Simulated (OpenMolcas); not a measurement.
**Bi⁺: multiconfigurational calculation**

System: Bi⁺.
Method: state-averaged CASSCF, active space 2 electrons in the shell 6p, basis ANO-R2, X2C scalar Hamiltonian, spin-orbit coupling by RASSI with atomic mean-field integrals (OpenMolcas).

### Results in brief

```tsv
quantity	value
outcome	converged
lowest level	6p² ³P₀
first excited level	6p² ³P₁, 10,470 cm⁻¹
energy of the lowest spin-free term	−21529.16552 hartree
energy of the lowest spin-orbit level	−21529.23640 hartree
largest spread among components of a term	0.0 cm⁻¹
hardware	1 thread of Arm Neoverse V1, 24 GiB of memory available, shared host
wall time	2.9 s
```

### Remarks

Without dynamic correlation the splittings between terms come out too large, often by 20 to 50 %. Limits: spin-orbit splittings of 6p ions too small; only configurations of the active space are included.

### Input file
```
&GATEWAY
Coord
1

Bi 0.0 0.0 0.0
Basis=ANO-R2
Group=XYZ
NoMove
AngMom=0.0 0.0 0.0
AMFI
&SEWARD
&RASSCF
FileOrb=start.orb
Symmetry=1
Spin=3
nActEl=2 0 0
Inactive=21 19
Ras2=0 3
CIRoot=3 3 1
SDav=3
CIMx=300
Iter=120 100
PrWF=0.3
OrbListing=Nothing
MaxOrb=0
Atom
>>> COPY $Project.JobIph JOB001
&RASSCF
FileOrb=start.orb
Symmetry=1
Spin=1
nActEl=2 0 0
Inactive=21 19
Ras2=0 3
CIRoot=6 6 1
SDav=6
CIMx=300
Iter=120 100
PrWF=0.3
OrbListing=Nothing
MaxOrb=0
Atom
CIOnly
>>> COPY $Project.JobIph JOB002
&RASSI
NrOfJobIphs=2 3 6
1 2 3
1 2 3 4 5 6
IphNames
JOB001
JOB002
EJob
SpinOrbit
DIPRint=1.0
SOCoupling=1000.0
Subsets=2
MEES
Property=10
'ANGMOM' 1 'ANGMOM' 2 'ANGMOM' 3 'MLTPL  1' 1 'MLTPL  1' 2 'MLTPL  1' 3
'AMFI' 1 'AMFI' 2 'AMFI' 3 'MLTPL  2' 6
SOProperty=3
'ANGMOM' 1 'ANGMOM' 2 'ANGMOM' 3
```

The file start.orb holds starting orbitals from an earlier step. A driver script formed the levels outside the program, from RASSI's spin-orbit matrix and the active-space energies, averaged over the components of each term or state.

Command:
```bash
OMP_NUM_THREADS=1 MOLCAS_MEM=2252 MOLCAS_PROJECT=a pymolcas a.inp > a.log  # once for each step of the input, in one work folder
```

### The program's output (extracts)
```
--- SEWARD ---
Basis set label: BI.ANO-R...8S7P5D3F1G.

      Electronic valence basis set:
      ------------------
      Associated Effective Charge  83.000000 au
      Associated Actual Charge     83.000000 au
      Nuclear Model: Finite nucleus - Gaussian distribution
        Gaussian exponent, Xi/bohr**(-2):  1.37294E+08

      Shell  nPrim  nBasis  Cartesian Spherical Contaminant
         s      25       8        X
         p      22       7        X
         d      14       5                 X
         f       9       3                 X
         g       5       1                 X
                  Relativistic X2C integrals
                  Atomic mean-field integrals
--- RASSCF ---
Wave function specifications:
      -----------------------------

      Number of closed shell electrons          80
      Number of electrons in active shells       2
      Max number of holes in RAS1 space          0
      Max nr of electrons in RAS3 space          0
      Number of inactive orbitals               40
      Number of active orbitals                  3
      Number of secondary orbitals              41
      Spin quantum number                      1.0
      State symmetry                             1
Orbital specifications:
      -----------------------

      Symmetry species                           1   2
                                                ag  au
      Frozen orbitals                            0   0
      Inactive orbitals                         21  19
      Active orbitals                            0   3
      RAS1 orbitals                              0   0
      RAS2 orbitals                              0   3
      RAS3 orbitals                              0   0
      Secondary orbitals                        21  20
      Deleted orbitals                           0   0
      Number of basis functions                 42  42
      Number of CSFs                             3
      Number of root(s) required                 3
      Iter CI   SX   CI       RASSCF       Energy    max ROT     max BLB   max BLB  Level Ln srch  Step   QN
          iter iter root      energy       change     param      element    value   shift minimum  type update
 Nr of preliminary CI iterations:   1
      Total energies have been shifted. Add               -21000.00 au
        1   1    9    0  -529.16289972    0.00E+00   4.33E-02   21  22 1  2.40E-02*  0.00   0.00    SX    NO
        2   1    9    0  -529.16532674   -2.43E-03*  4.99E-03   17  25 1 -1.22E-02*  0.00   0.00    SX    NO
        3   1    9    0  -529.16545049   -1.24E-04*  2.81E-03   20  28 1  6.10E-03*  0.00   0.00    SX    NO
        4   1    9    0  -529.16549068   -4.02E-05*  1.54E-03   13  32 2 -4.20E-03*  0.00   0.00    SX    NO
        5   1    8    0  -529.16550754   -1.69E-05*  5.99E-04   11  30 2  2.81E-03*  0.00   0.60    QN   YES
        6   1    6    0  -529.16552031   -1.28E-05* -1.23E-05   21  22 1  2.20E-05   0.00   1.00    QN   YES
        7   1    4    0  -529.16552031   -5.46E-10  -3.30E-06   21  22 1  4.41E-06   0.00   1.21    QN   YES
      Convergence after  7 iterations
        8   1    4    0  -529.16552031   -3.27E-11  -3.30E-06    1  23 1 -6.80E-07   0.00   1.21    QN   YES
      Natural orbitals and occupation numbers for root  1
      sym 2:   1.000000   1.000000   0.000000
      Natural orbitals and occupation numbers for root  2
      sym 2:   0.000000   1.000000   1.000000
      Natural orbitals and occupation numbers for root  3
      sym 2:   1.000000   0.000000   1.000000
::    RASSCF root number  1 Total energy: -21529.16552031
::    RASSCF root number  2 Total energy: -21529.16552031
::    RASSCF root number  3 Total energy: -21529.16552031
--- RASSCF ---
Wave function specifications:
      -----------------------------

      Number of closed shell electrons          80
      Number of electrons in active shells       2
      Max number of holes in RAS1 space          0
      Max nr of electrons in RAS3 space          0
      Number of inactive orbitals               40
      Number of active orbitals                  3
      Number of secondary orbitals              41
      Spin quantum number                      0.0
      State symmetry                             1
Orbital specifications:
      -----------------------

      Symmetry species                           1   2
                                                ag  au
      Frozen orbitals                            0   0
      Inactive orbitals                         21  19
      Active orbitals                            0   3
      RAS1 orbitals                              0   0
      RAS2 orbitals                              0   3
      RAS3 orbitals                              0   0
      Secondary orbitals                        21  20
      Deleted orbitals                           0   0
      Number of basis functions                 42  42
      Number of CSFs                             6
      Number of root(s) required                 6
      Iter CI   SX   CI       RASSCF       Energy    max ROT     max BLB   max BLB  Level Ln srch  Step   QN
          iter iter root      energy       change     param      element    value   shift minimum  type update
 Nr of preliminary CI iterations:   1
        1   1    0    0-21529.11332134    0.00E+00   0.00E+00   20  26 2 -7.10E-03*  0.00   0.00    SX    NO
      Natural orbitals and occupation numbers for root  1
      sym 2:   0.555795   1.291412   0.152792
      Natural orbitals and occupation numbers for root  2
      sym 2:   0.463866   1.318055   0.218079
      Natural orbitals and occupation numbers for root  3
      sym 2:   1.072859   0.921380   0.005761
::    RASSCF root number  1 Total energy: -21529.12376113
::    RASSCF root number  2 Total energy: -21529.12376113
::    RASSCF root number  3 Total energy: -21529.12376113
::    RASSCF root number  4 Total energy: -21529.12376113
::    RASSCF root number  5 Total energy: -21529.12376113
::    RASSCF root number  6 Total energy: -21529.06112237
--- RASSI ---
SPIN-FREE ENERGIES:
  (Shifted by EMIN (a.u.) =     -21529.1655203093)

 SF State       Relative EMIN(au)   Rel lowest level(eV)    D:o, cm**(-1)      L_eff

     1             0.0000000000        0.0000000000              0.0000         1.0
     2             0.0000000000        0.0000000000              0.0000         1.0
     3             0.0000000000        0.0000000000              0.0000         1.0
     4             0.0417591765        1.1363250814           9165.0799         2.0
     5             0.0417591765        1.1363250814           9165.0799         2.0
     6             0.0417591765        1.1363250814           9165.0799         2.0
     7             0.0417591765        1.1363250814           9165.0799         2.0
     8             0.0417591765        1.1363250814           9165.0799         2.0
     9             0.1043979414        2.8408127056          22912.6997         0.0
     Dipole printing threshold changed to   1.00000000E+00
Eigenvalues of complex Hamiltonian:
   -----------------------------------
  (Shifted by EMIN (a.u.) =     -21529.1655203093)

 SO State       Relative EMIN(au)   Rel lowest level(eV)    D:o, cm**(-1)     J-value

     1            -0.0708822473        0.0000000000              0.0000         0.0
     2            -0.0231796742        1.2980531418          10469.5046         0.8
     3            -0.0231796742        1.2980531418          10469.5046         0.6
     4            -0.0231796742        1.2980531418          10469.5046         0.9
     5            -0.0016024702        1.8851987730          15205.1535         1.4
     6            -0.0016024702        1.8851987730          15205.1535         1.9
     7            -0.0016024702        1.8851987730          15205.1535         1.7
     8            -0.0016024702        1.8851987730          15205.1535         1.5
     9            -0.0016024702        1.8851987730          15205.1535         1.2
    10             0.0665413209        3.7394857921          30160.9870         1.1
    11             0.0665413209        3.7394857921          30160.9870         1.6
    12             0.0665413209        3.7394857921          30160.9870         1.7
    13             0.0665413209        3.7394857921          30160.9870         1.4
    14             0.0665413209        3.7394857921          30160.9870         1.9
    15             0.1289208403        5.4369189893          43851.7090         0.0
Weights of the five most important spin-orbit-free states for each spin-orbit state.

 SO State  Total energy (au)           Spin-free states, spin, and weights
 -------------------------------------------------------------------------------------------------------
    1        -0.070882       2 1.0  0.2924    1 1.0  0.2924    3 1.0  0.2924    9 0.0  0.1227    7 0.0  0.0000
    2        -0.023180       3 1.0  0.4499    1 1.0  0.3665    2 1.0  0.1836    7 0.0  0.0000    8 0.0  0.0000
    3        -0.023180       2 1.0  0.4868    1 1.0  0.2653    3 1.0  0.2479    5 0.0  0.0000    6 0.0  0.0000
    4        -0.023180       1 1.0  0.3682    2 1.0  0.3296    3 1.0  0.3022    9 0.0  0.0000    5 0.0  0.0000
    5        -0.001602       3 1.0  0.3352    5 0.0  0.2900    1 1.0  0.1574    2 1.0  0.1436    6 0.0  0.0321
    6        -0.001602       3 1.0  0.3591    4 0.0  0.3561    1 1.0  0.1461    2 1.0  0.1312    7 0.0  0.0053
    7        -0.001602       6 0.0  0.2882    3 1.0  0.2860    2 1.0  0.2618    1 1.0  0.0886    5 0.0  0.0329
    8        -0.001602       1 1.0  0.3660    2 1.0  0.2411    7 0.0  0.1871    8 0.0  0.1279    6 0.0  0.0418
    9        -0.001602       1 1.0  0.3025    2 1.0  0.2829    8 0.0  0.1922    7 0.0  0.1301    3 1.0  0.0510
   10         0.066541       8 0.0  0.6173    2 1.0  0.1800    1 1.0  0.1513    3 1.0  0.0323    6 0.0  0.0115
   11         0.066541       7 0.0  0.6120    1 1.0  0.2350    2 1.0  0.0967    3 1.0  0.0320    5 0.0  0.0148
   12         0.066541       6 0.0  0.6057    2 1.0  0.1753    3 1.0  0.1509    1 1.0  0.0375    5 0.0  0.0126
```

### Spin-orbit levels, grouped by J and assigned

```csv
Configuration,Level,E (cm⁻¹),LS purity (%),Landé g
6p²,³P₀,0,88,–
6p²,³P₁,"10,470",100,1.501
6p²,³P₂,"15,210",64,1.319
6p²,¹D₂,"30,160",64,1.182
6p²,¹S₀,"43,850",88,–
```

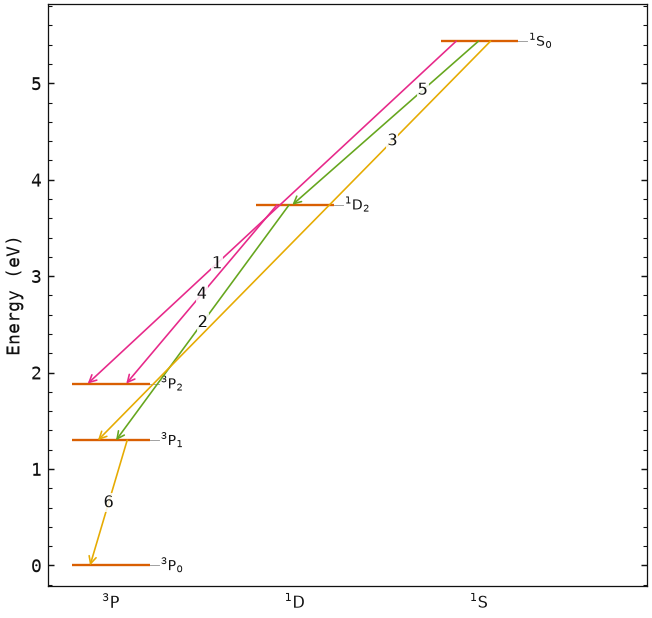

Figure 1. Levels of Bi⁺ with 6 numbered transitions. Rates are at computed energies.

| No. | Upper | Lower | Type | λ (vacuum) | A (s⁻¹) |
| --- | --- | --- | --- | --- | --- |
| 1 | 6p² ¹S₀ | 6p² ³P₂ | E2 | 349 nm | 50 |
| 2 | 6p² ¹D₂ | 6p² ³P₁ | M1 | 508 nm | 38 |
| 3 | 6p² ¹S₀ | 6p² ³P₁ | M1 | 300 nm | 250 |
| 4 | 6p² ¹D₂ | 6p² ³P₂ | M1 | 669 nm | 31 |
| 5 | 6p² ¹S₀ | 6p² ¹D₂ | E2 | 730 nm | 5.1 |
| 6 | 6p² ³P₁ | 6p² ³P₀ | M1 | 955 nm | 18 |

Line 3 has the largest rate; it falls in the ultraviolet region.
